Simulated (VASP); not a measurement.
# The band structure of BiTeI, by element

BiTeI in the trigonal space group P3m1; a = 4.339 Å and c = 6.854 Å. Computed with TB-mBJ and spin–orbit coupling in VASP (a plane-wave cutoff of 350 eV and 6 × 6 × 4 k-points). The size of the dots shows how much of each state lies on each element, as shares of the weight projected on atoms.

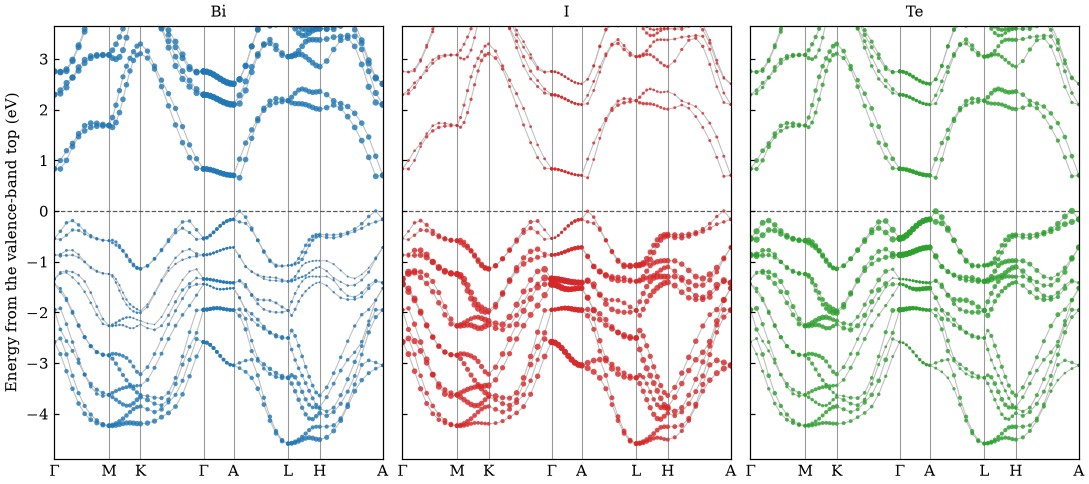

At the valence-band top, between A and H (about 11 % of the way from A), 63 % of the weight lies on Te, 19 % on Bi and 18 % on I. At the conduction-band bottom, between A and L (about 11 % of the way from A), 57 % of the weight lies on Bi, 28 % on Te and 15 % on I. Along this path the valence-band top lies between A and H (about 11 % of the way from A) and the conduction-band bottom between A and L (about 11 % of the way from A). The gap is 0.65 eV, only 6 meV less than the smallest vertical one. Another maximum, between A and L (about 11 % of the way from A), lies only 6 meV lower.

The run (VASP, SCF and bands, TB-mBJ, spin-orbit, BiTeI, 3 atoms, k-mesh 6×6×4, cutoff 350 eV) took 3 min on 4 MPI ranks of AMD EPYC 9R45 (Zen 5), shared host.
